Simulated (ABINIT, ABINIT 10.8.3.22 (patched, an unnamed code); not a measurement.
## Converging GW for LiHF2 (C2/m) in ABINIT

Wanted: a converged G0W0 gap of LiHF2 (C2/m), or an estimate of the limit.

Calculated with ABINIT 10.8.3.22 (patched build); PBEsol and many-body steps on it, plane waves.

## 1. Starting point

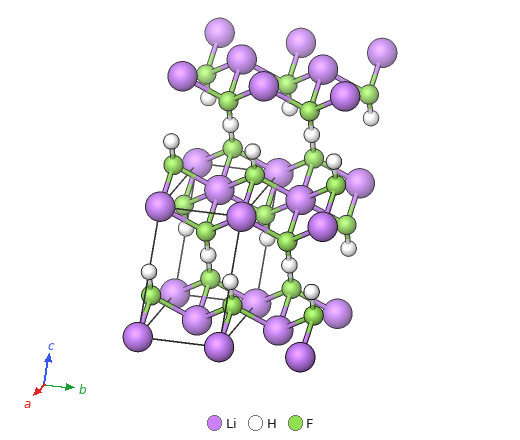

The cell as given, slightly off an axis (lithium purple, hydrogen white, fluorine green). 1×2×2 cells are drawn. This picture shows the conventional cell, with its axes. Some periodic images of atoms are drawn too.

Structure file:

```cif
data_structure
_symmetry_space_group_name_H-M 'P 1'
_symmetry_Int_Tables_number 1
_cell_length_a 2.9742
_cell_length_b 2.9742
_cell_length_c 4.9029
_cell_angle_alpha 116.197
_cell_angle_beta 116.197
_cell_angle_gamma 62.139
_cell_volume 32.86
loop_
_atom_site_label
_atom_site_type_symbol
_atom_site_fract_x
_atom_site_fract_y
_atom_site_fract_z
_atom_site_occupancy
Li1 Li 0.00000 0.00000 0.00000 1
H2 H 0.00000 0.00000 0.50000 1
F3 F 0.20980 0.20980 0.75070 1
F4 F 0.79020 0.79020 0.24930 1
```

The cell and positions are those that the Materials Project relaxed with its own functionals (PBE, PBE+U or r2SCAN), kept fixed.

## 2. Empty states on the mesh, 4×4×2 mesh, 68 bands

This step: ABINIT 10.8.3.22 (patched build); DFT, PBEsol, plane waves, norm-conserving pseudopotentials.

The sums over transitions need many empty states on a uniform mesh; this step solves for them.

File run.abi:

```
acell 3*1.0 Angstrom
rprim 
  2.547496000000 -1.534899000000 0.000000000000
  2.547496000000 1.534899000000 0.000000000000
  -2.526944000000 -0.000000000000 4.201520000000
ntypat 3
znucl 3 1 9
natom 4
typat 1 2 3 3
xred 
  0.000000000000 0.000000000000 0.000000000000
  0.000000000000 0.000000000000 0.500000000000
  0.209803000000 0.209803000000 0.750702000000
  0.790197000000 0.790197000000 0.249298000000
pp_dirpath "pseudos"
pseudos "Li.upf, H.upf, F.upf"
ecut 36
ngkpt 4 4 2
nshiftk 1
shiftk 0 0 0
kptopt 1
chksymbreak 0
iscf -2
irdden 1
istwfk *1
nband 68
nbdbuf 6
tolwfr 1e-09
nstep 60
prtvol 0
indata_prefix "in"
outdata_prefix "out"
tmpdata_prefix "tmp"
```

Command:

```
$ abinit run.abi > log
```

Numbers of over 12 decimals in the logs are rounded to 6 here.

The log of the run:

```text
.Version 10.8.3.22 of ABINIT. v10.8.2 released Aug 2026.

 Symmetries : space group C2/m (# 12); Bravais mC (1-face-center monocl.)
[... echo of the input left out ...]
== DATASET  1 ==================================================================
-   mpi_nproc: 1, omp_nthreads: -1 (-1 if OMP is not activated)

--- !DatasetInfo
iteration_state: {dtset: 1, }
dimensions: {natom: 4, nkpt: 14, mband: 68, nsppol: 1, nspinor: 1, nspden: 1, mpw: 2327, }
cutoff_energies: {ecut:  36.0, pawecutdg:  -1.0, }
[...]
2.39177    2.39417    2.44829    2.45026    2.46333    2.47582    2.53629    2.54467
   2.60056    2.61312    2.70074    2.75761    2.81141    2.84884    2.85526    2.90238
   2.92483    2.96166    2.97065    2.97343
 prteigrs : prtvol=0 or 1, do not print more k-points.

== END DATASET(S) ==============================================================
================================================================================

 -outvars: echo values of variables after computation  --------
            nband          68
             nkpt          14
          spgroup          12
 [... the other variables as echoed above ...]

 Calculation completed.
```

The job ended after 31 s (1 MPI rank of Arm Neoverse V2, shared host; peak memory 0.09 GiB).

This step gave:

* gap: 8.408 eV
* k of the valence top: 0, 0, 0.5
* k of the conduction bottom: 0, 0, 0
* least direct gap: 8.531 eV
* k points computed: 14
* lowest point of the top converged band, above the valence top: 75.8272 eV

On this mesh the gap is 8.408 eV.

The density comes from a self-consistent run that is not shown.

## 3. Screening, 4×4×2 mesh, 17 bands, screening to 62.6 eV

The RPA dielectric matrix is built and inverted for each q.

This step: RPA screening on PBEsol, plane waves, norm-conserving pseudopotentials.

Edit run.abi of step 2 so:

```diff
@@ -22,10 +22,11 @@
 chksymbreak 0
-iscf -2
-irdden 1
 istwfk *1
-nband 68
-nbdbuf 6
-tolwfr 1e-09
-nstep 60
-prtvol 0
+occopt 1
+irdwfk 1
+optdriver 3
+nband 17
+ecuteps 2.3
+inclvkb 2
+awtr 1
+symchi 1
 indata_prefix "in"
```

Command:

```
$ abinit run.abi > log
```

The log of the run:

```text
.Version 10.8.3.22 of ABINIT. v10.8.2 released Aug 2026.

 Symmetries : space group C2/m (# 12); Bravais mC (1-face-center monocl.)
[... echo of the input left out ...]
== DATASET  1 ==================================================================
-   mpi_nproc: 1, omp_nthreads: -1 (-1 if OMP is not activated)

--- !DatasetInfo
iteration_state: {dtset: 1, }
dimensions: {natom: 4, nkpt: 14, mband: 17, nsppol: 1, nspinor: 1, nspden: 1, mpw: 2327, }
cutoff_energies: {ecut:  36.0, pawecutdg:  -1.0, }
electrons: {nelect:   1.80000000E+01, charge:   0.00000000E+00, occopt:   1.00000000E+00, tsmear:   1.00000000E-02, }

 SCREENING: Calculation of the susceptibility and dielectric matrices

 Based on a program developped by R.W. Godby, V. Olevano, G. Onida, and L. Reining.
 Incorporated in ABINIT by V. Olevano, G.-M. Rignanese, and M. Torrent.
.Using double precision arithmetic ; gwpc =  8

[... cell and pseudopotentials left out ...]
--------------------------------------------------------------------------------

 ==== K-mesh for the wavefunctions ====
 Number of points in the irreducible wedge :    14
[... list of points left out ...]
 Together with  4 symmetry operations and time-reversal symmetry
 yields    32 points in the full Brillouin Zone.

 ==== Q-mesh for the screening function ====
 Number of points in the irreducible wedge :    14
[... list of points left out ...]
 Together with  4 symmetry operations and time-reversal symmetry
 yields    32 points in the full Brillouin Zone.

 setmesh: FFT mesh size selected  =    18x   18x   27
          total number of points  =         8748

 vcoul_init : cutoff-mode = AUXILIARY_FUNCTION
 q-points for optical limit:   1
     1)      0.000010    0.000020    0.000030

- screening: taking advantage of time-reversal symmetry
- Maximum band index for partially occupied states nbvw = 9
- Remaining bands to be divided among processors   nbcw = 8
- Number of bands treated by each node ~8

 Number of electrons calculated from density =   18.0000; Expected =   18.0000
 average of density, n =  0.081179
 r_s =    1.4327
 omega_plasma =   27.4839 [eV]

 calculating chi0 at frequencies [eV] :
  1    0.000000E+00    0.000000E+00
  2    0.000000E+00    2.748392E+01

--------------------------------------------------------------------------------
  q-point number  1        q = ( 0.000000, 0.000000, 0.000000) [r.l.u.]
--------------------------------------------------------------------------------
[... chi0 elements left out ...]
 For q-point:  0.000010 0.000020 0.000030
  dielectric constant =   1.9795
  dielectric constant without local fields =   2.0404

  Average fulfillment of the sum rule on Im[epsilon] for q-point    1 :     16.21  [%]
[... wings left out ...]
  q-point number  2        q = ( 0.250000, 0.000000, 0.000000) [r.l.u.]
--------------------------------------------------------------------------------
[... chi0 elements left out ...]
  Average fulfillment of the sum rule on Im[epsilon] for q-point    2 :     24.83  [%]

 [... 12 further q-points ...]
```

Wall time 4.2 s (1 MPI rank); peak memory 0.17 GiB.

This step gave:

| Item | Value |
| --- | --- |
| ε∞ with local fields, on this mesh, along the program's q direction | 1.980 |
| the same without local fields | 2.040 |
| plasma frequency | 27.48 eV |
| plane waves in the screening matrix | 31 |

Local fields lower ε∞ by 3 %. On a Γ-centred mesh this coarse the value itself is usually too large, while a short band sum pulls it down.

## 4. 17 bands, 62.6 eV

The self-energy is evaluated for the states that the input lists, and the levels follow from it, in one-shot runs by the linearised quasiparticle equation.

This step: G0W0 on PBEsol, plane waves, norm-conserving pseudopotentials.

Edit run.abi of step 3 so:

```diff
@@ -25,8 +25,17 @@
 irdwfk 1
-optdriver 3
+optdriver 4
 nband 17
+gwcalctyp 0
+ecutsigx 36
+symsigma 1
+nkptgw 2
+kptgw 
+  0.0000000000 0.0000000000 0.5000000000
+  0.0000000000 0.0000000000 0.0000000000
+bdgw 
+  8 11
+  8 11
 ecuteps 2.3
-inclvkb 2
-awtr 1
-symchi 1
+irdscr 1
+ppmodel 1
 indata_prefix "in"
```

Command:

```
$ abinit run.abi > log
```

The log of the run:

```text
.Version 10.8.3.22 of ABINIT. v10.8.2 released Aug 2026.

 Symmetries : space group C2/m (# 12); Bravais mC (1-face-center monocl.)
[... echo of the input left out ...]
== DATASET  1 ==================================================================
-   mpi_nproc: 1, omp_nthreads: -1 (-1 if OMP is not activated)

--- !DatasetInfo
iteration_state: {dtset: 1, }
dimensions: {natom: 4, nkpt: 14, mband: 17, nsppol: 1, nspinor: 1, nspden: 1, mpw: 2327, }
cutoff_energies: {ecut:  36.0, pawecutdg:  -1.0, }
electrons: {nelect:   1.80000000E+01, charge:   0.00000000E+00, occopt:   1.00000000E+00, tsmear:   1.00000000E-02, }

 SIGMA: Calculation of the GW corrections

 Based on a program developped by R.W. Godby, V. Olevano, G. Onida, and L. Reining.
 Incorporated in ABINIT by V. Olevano, G.-M. Rignanese, and M. Torrent.
.Using double precision arithmetic ; gwpc =  8

[... cell and pseudopotentials left out ...]
--------------------------------------------------------------------------------

 ==== K-mesh for the wavefunctions ====
 Number of points in the irreducible wedge :    14
[... list of points left out ...]
 Together with  4 symmetry operations and time-reversal symmetry
 yields    32 points in the full Brillouin Zone.

 ==== Q-mesh for screening function ====
 Number of points in the irreducible wedge :    14
[... list of points left out ...]
 Together with  4 symmetry operations and time-reversal symmetry
 yields    32 points in the full Brillouin Zone.

 vcoul_init : cutoff-mode = AUXILIARY_FUNCTION
 q-points for optical limit:   1
     1)      0.000010    0.000020    0.000030
 setmesh: FFT mesh size selected  =    27x   27x   45
          total number of points  =        32805

 Number of electrons calculated from density =   18.0000; Expected =   18.0000
 average of density, n =  0.081179
 r_s =    1.4327
 omega_plasma =   27.4839 [eV]

 === KS Band Gaps ===
  >>>> For spin  1
   Minimum direct gap =   8.5313 [eV], located at k-point      :   0.0000  0.0000  0.0000
   Fundamental gap    =   8.4081 [eV], Top of valence bands at :   0.0000  0.0000  0.5000
                                       Bottom of conduction at :   0.0000  0.0000  0.0000
 SIGMA fundamental parameters:
 PLASMON POLE MODEL  1
 number of plane-waves for SigmaX                 2327
 number of plane-waves for SigmaC and W             31
 number of plane-waves for wavefunctions          2327
 number of bands                                    17
 number of independent spin polarizations            1
 number of spinorial components                      1
 number of k-points in IBZ                          14
 number of q-points in IBZ                          14
 number of symmetry operations                       4
 number of k-points in BZ                           32
 number of q-points in BZ                           32
 number of frequencies for dSigma/dE                 9
 frequency step for dSigma/dE [eV]                0.25
 number of omega for Sigma on real axis              0
 max omega for Sigma on real axis  [eV]           0.00
 zcut for avoiding poles [eV]                     0.10

 EPSILON^-1 parameters (SCR file):
 dimension of the eps^-1 matrix on file             31
 dimension of the eps^-1 matrix used                31
 number of plane-waves for wavefunctions          2327
 number of bands                                    17
 number of q-points in IBZ                          14
 number of frequencies                               2
 number of real frequencies                          1
 number of imag frequencies                          1

 matrix elements of self-energy operator (all in [eV])

 Perturbative Calculation

--- !SelfEnergy_ee
iteration_state: {dtset: 1, }
kpoint     : [   0.000,    0.000,    0.500, ]
spin       : 1
KS_gap     :    9.591
QP_gap     :   15.002
Delta_QP_KS:    5.411
data: !SigmaeeData |
     Band     E0 <VxcDFT>   SigX SigC(E0)      Z dSigC/dE  Sig(E)    E-E0       E
        8  -2.711 -22.449 -30.373   4.289   0.840  -0.190 -25.502  -3.052  -5.764
        9  -2.601 -22.716 -30.636   4.365   0.839  -0.193 -25.697  -2.981  -5.582
       10   6.990 -10.436  -5.691  -2.057   0.904  -0.106  -8.006   2.430   9.420
       11   9.683 -11.936  -6.668  -2.215   0.898  -0.114  -9.196   2.740  12.423

--- !SelfEnergy_ee
iteration_state: {dtset: 1, }
kpoint     : [   0.000,    0.000,    0.000, ]
spin       : 1
KS_gap     :    8.531
QP_gap     :   13.647
Delta_QP_KS:    5.115
data: !SigmaeeData |
     Band     E0 <VxcDFT>   SigX SigC(E0)      Z dSigC/dE  Sig(E)    E-E0       E
        8  -2.809 -22.503 -30.483   4.378   0.838  -0.193 -25.521  -3.017  -5.827
        9  -2.724 -23.300 -30.563   3.921   0.847  -0.180 -26.132  -2.832  -5.556
       10   5.807 -10.780  -6.129  -2.128   0.905  -0.105  -8.497   2.283   8.091
       11  10.146  -8.563  -3.435  -2.146   0.910  -0.099  -5.850   2.713  12.859

== END DATASET(S) ==============================================================
================================================================================

 -outvars: echo values of variables after computation  --------
           etotal      0.0000000000E+00
            nband          17
             nkpt          14
          spgroup          12
 [... the other variables as echoed above ...]

 Calculation completed.
```

Run time: 2.2 s. Hardware: 1 MPI rank; peak memory 0.17 GiB.

Numbers from this step:

```
G0W0 gap on the points computed              : 13.65 eV
starting gap on the mesh                     : 8.408 eV
k of the valence top                         : 0, 0, 0
k of the conduction bottom                   : 0, 0, 0
Z at the valence top                         : 0.847
Z at the conduction bottom                   : 0.905
least direct G0W0 gap on the computed points : 13.65 eV
```

The gap on the mesh goes from 8.41 eV to 13.65 eV, a correction of +5.24 eV.

## 5. Screening, 4×4×2 mesh, 30 bands, screening to 114.3 eV

This step: RPA screening on PBEsol, plane waves, norm-conserving pseudopotentials.

Edit run.abi of step 4 so:

```diff
@@ -25,17 +25,8 @@
 irdwfk 1
-optdriver 4
-nband 17
-gwcalctyp 0
-ecutsigx 36
-symsigma 1
-nkptgw 2
-kptgw 
-  0.0000000000 0.0000000000 0.5000000000
-  0.0000000000 0.0000000000 0.0000000000
-bdgw 
-  8 11
-  8 11
-ecuteps 2.3
-irdscr 1
-ppmodel 1
+optdriver 3
+nband 30
+ecuteps 4.2
+inclvkb 2
+awtr 1
+symchi 1
 indata_prefix "in"
```

Command:

```
$ abinit run.abi > log
```

The log of the run:

```text
.Version 10.8.3.22 of ABINIT. v10.8.2 released Aug 2026.

 Symmetries : space group C2/m (# 12); Bravais mC (1-face-center monocl.)
[... echo of the input left out ...]
== DATASET  1 ==================================================================
-   mpi_nproc: 1, omp_nthreads: -1 (-1 if OMP is not activated)

--- !DatasetInfo
iteration_state: {dtset: 1, }
dimensions: {natom: 4, nkpt: 14, mband: 30, nsppol: 1, nspinor: 1, nspden: 1, mpw: 2327, }
cutoff_energies: {ecut:  36.0, pawecutdg:  -1.0, }
electrons: {nelect:   1.80000000E+01, charge:   0.00000000E+00, occopt:   1.00000000E+00, tsmear:   1.00000000E-02, }

 SCREENING: Calculation of the susceptibility and dielectric matrices

 Based on a program developped by R.W. Godby, V. Olevano, G. Onida, and L. Reining.
 Incorporated in ABINIT by V. Olevano, G.-M. Rignanese, and M. Torrent.
.Using double precision arithmetic ; gwpc =  8

[... cell and pseudopotentials left out ...]
--------------------------------------------------------------------------------

 ==== K-mesh for the wavefunctions ====
 Number of points in the irreducible wedge :    14
[... list of points left out ...]
 Together with  4 symmetry operations and time-reversal symmetry
 yields    32 points in the full Brillouin Zone.

 ==== Q-mesh for the screening function ====
 Number of points in the irreducible wedge :    14
[... list of points left out ...]
 Together with  4 symmetry operations and time-reversal symmetry
 yields    32 points in the full Brillouin Zone.

 setmesh: FFT mesh size selected  =    20x   20x   30
          total number of points  =        12000

 vcoul_init : cutoff-mode = AUXILIARY_FUNCTION
 q-points for optical limit:   1
     1)      0.000010    0.000020    0.000030

- screening: taking advantage of time-reversal symmetry
- Maximum band index for partially occupied states nbvw = 9
- Remaining bands to be divided among processors   nbcw = 21
- Number of bands treated by each node ~21

 Number of electrons calculated from density =   18.0000; Expected =   18.0000
 average of density, n =  0.081179
 r_s =    1.4327
 omega_plasma =   27.4839 [eV]

 calculating chi0 at frequencies [eV] :
  1    0.000000E+00    0.000000E+00
  2    0.000000E+00    2.748392E+01

--------------------------------------------------------------------------------
  q-point number  1        q = ( 0.000000, 0.000000, 0.000000) [r.l.u.]
--------------------------------------------------------------------------------
[... chi0 elements left out ...]
 For q-point:  0.000010 0.000020 0.000030
  dielectric constant =   2.0530
  dielectric constant without local fields =   2.1438

  Average fulfillment of the sum rule on Im[epsilon] for q-point    1 :     30.15  [%]
[... wings left out ...]
  q-point number  2        q = ( 0.250000, 0.000000, 0.000000) [r.l.u.]
--------------------------------------------------------------------------------
[... chi0 elements left out ...]
  Average fulfillment of the sum rule on Im[epsilon] for q-point    2 :     43.68  [%]

 [... 12 further q-points ...]
```

Run time: 11 s. Hardware: 1 MPI rank; peak memory 0.18 GiB.

This step gave:

```
ε∞ with local fields, on this mesh, along the program's q direction : 2.053
the same without local fields                                       : 2.144
plasma frequency                                                    : 27.48 eV
plane waves in the screening matrix                                 : 89
```

(Part 1 of 2 ends here.)

[Paths, hosts, dates, memory and timing lines, banners, echoed tables and standing remarks are left out of the program output.]

[Logs are printed without paths, hosts, clocks, repeated set-up lines and the standing remarks that a program may print on its own settings, such as how far it seeks lower states.]

[Runs of the session that timed out or met a known fault of the program may be left out.]

[Hosts, paths, dates, database ids (printed as entryN), source tags and the programs' standing remarks are cut or masked in the printed files.]

[G0W0 gaps are taken among the corrected bands and points alone; a level outside them can change the order at an edge.]

[Where the unnamed code stands beside ABINIT at settings called matched, ABINIT's density can come from a denser mesh and the files from another edition; pairs whose starting gaps differed by over 0.03 eV were left out, so agreement reads better than it is.]
